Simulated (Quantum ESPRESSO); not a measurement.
# Band structure of CdSe

Cadmoselite (CdSe), hexagonal, space group P6₃mc (No. 186); a = 4.300 Å and c = 7.020 Å. These bands were computed with PBEsol in Quantum ESPRESSO (a plane-wave cutoff of 544 eV and 6 × 6 × 4 k-points). Dots are the computed points. Zero is the top of the valence band.

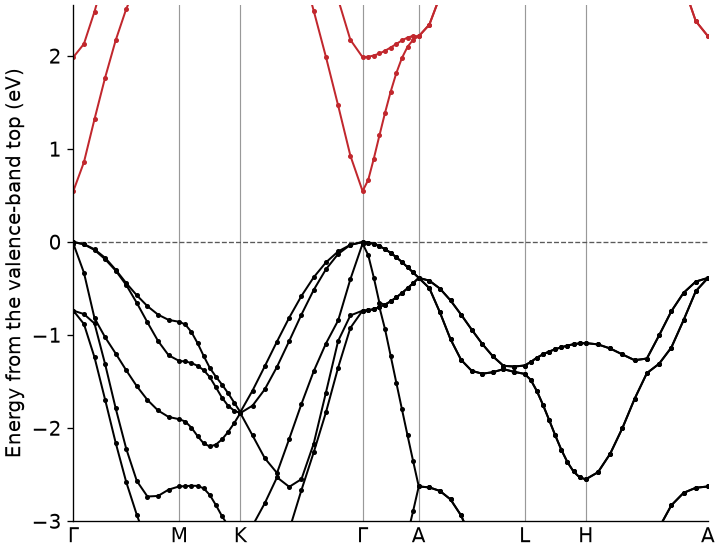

**Where on the path does the valence band peak?** At Γ.

**Where does the lowest empty state lie?** At Γ.

**Is the gap on this path direct, and how large is it?** Direct, 0.55 eV.

Gaps from PBEsol tend to fall short of measured ones, often by a third or more. The run leaves out spin–orbit coupling, which splits some of these bands by up to a few tenths of an eV.

Wall times in the study that this comes from, which may hold more runs than are used here (Quantum ESPRESSO's pw.x, PBEsol, CdSe, 4 atoms, cutoff 544.2 eV), all on 4 MPI ranks of Arm Neoverse V1, shared host:

| run | k-mesh | wall time |
| --- | --- | --- |
| SCF | 6×6×4 | 13 s |
| bands at fixed density | – | 72 s |

Each time is that of one step. Some steps read the files of earlier runs, which need not all be listed here.

[This study's Quantum ESPRESSO runs used version 7.5.]
